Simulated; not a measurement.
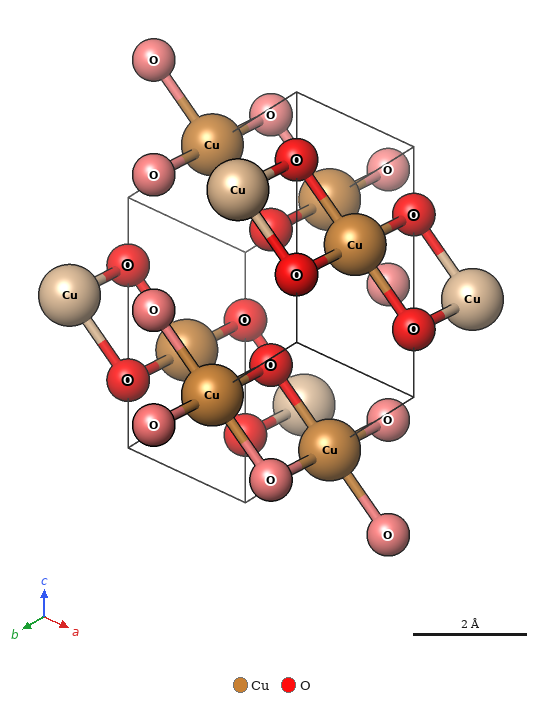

Figure 1. The input geometry (ball-and-stick view of the cell 2 times as large as that of the calculation, set on its symmetry axes, seen at an oblique angle; neighbours outside the cell are drawn fainter). Near neighbours in the crystal (not all of them lie inside the picture): Cu has 4 O at 1.84 Å; O has 2 Cu at 1.84 Å.

# Single-point calculation, with input and output: CuO2 (part 1 of 3)

The run: single-point calculation of CuO2 (Immm, 3 atoms in the cell). Method and program: DFT, PBE, dispersion d3bj, plane waves, PAW, Ueff = 4 eV on Cu d, spin-polarised.

The structure derives from a Materials Project entry. Figures and captions count atoms from 1; the log counts them from 0 in places.

### Output
```
Cu: projections on atomic orbitals take those of the free atom [Ne] 3s2 3p6 3d10 4s1, of charge +0.00 (hamiltonian.pseudopotentials.projection_atoms); the dataset's partial waves leave at most 2.0e-6 of an orbital's norm unspanned inside its sphere
O: projections on atomic orbitals take those of the free atom [He] 2s2 2p4, of charge +0.00 (hamiltonian.pseudopotentials.projection_atoms); the dataset's partial waves leave at most 1.9e-8 of an orbital's norm unspanned inside its sphere
Engine: dft, x86_64-unknown-linux-gnu
Pseudopotentials: kind: paw
Pseudopotential: Cu, paw, valence charge 19, recommended cutoff 420 eV (normal), Cu.paw
Pseudopotential: O, paw, valence charge 6, recommended cutoff 420 eV (normal), O.paw
Functional definition: PBE
  parameter kappa = 0.804
  parameter beta = 0.06672455060314922
  exchange = pbe_x(kappa = kappa, mu = beta*pi^2/3)
  correlation = pbe_c(beta = beta)
Crystal: 3 atoms, lattice volume = 33.686 Å³
Basis set: ecut = 420 eV, 639 PW (Γ), exchange–correlation on 81×81×81 points (27 copies of the dense FFT grid, shifted against one another)
Bands: 20, of which v1, the nominal top of the filled ones, is band 16 counted from 1 (15 counted from 0)
Symmetry: 8 space group operations
Space group: Immm (ITA 71), of the structure as read, at distance tolerance 3.2e-5 Å
Magnetic group: BNS 71.533 (UNI 631), of the structure as read, at distance tolerance 3.2e-5 Å
k-points: 428 of 2744
Non-local potential: Cu, projectors of the file, l = 0: 3, l = 1: 2, l = 2: 3, l = 3: 1
Non-local potential: O, projectors of the file, l = 0: 2, l = 1: 2, l = 2: 1
PAW form: soft (Blöchl's): semilocal exchange-correlation on the pseudo side does not see the compensation charge
PAW one-centre angular grid: Cu, 590 points (default); XC on 64 Gauss nodes
PAW one-centre angular grid: O, 110 points (default); XC on 64 Gauss nodes
Initial density: superposition of atomic densities (chi_scale 0.1, normalization cell, long waves kept (reshape's long-wave potential 0.01 eV rms))
Starting moments: Σ|m| = 0.92 μB on 2 of 3 sites
Initial wavefunctions: pseudopotential atomic-orbital guess
Functional: x = pbe(κ = 0.804, μ = 0.2195149727645171), c = pbe(β = 0.06672455060314922)
```

Time and hardware: the run behind this (3 atoms in its input) took 38 s of wall time on 2 threads of Intel Xeon Platinum 8488C (Sapphire Rapids), with a peak memory of 0.86 GiB. Launch command: `dft run input.yaml --threads 2 --pin off --max-ram 5120MiB --backend cpu --events-out ev --progress --plain --runs-dir out`. The host was shared, and the program was a development build.
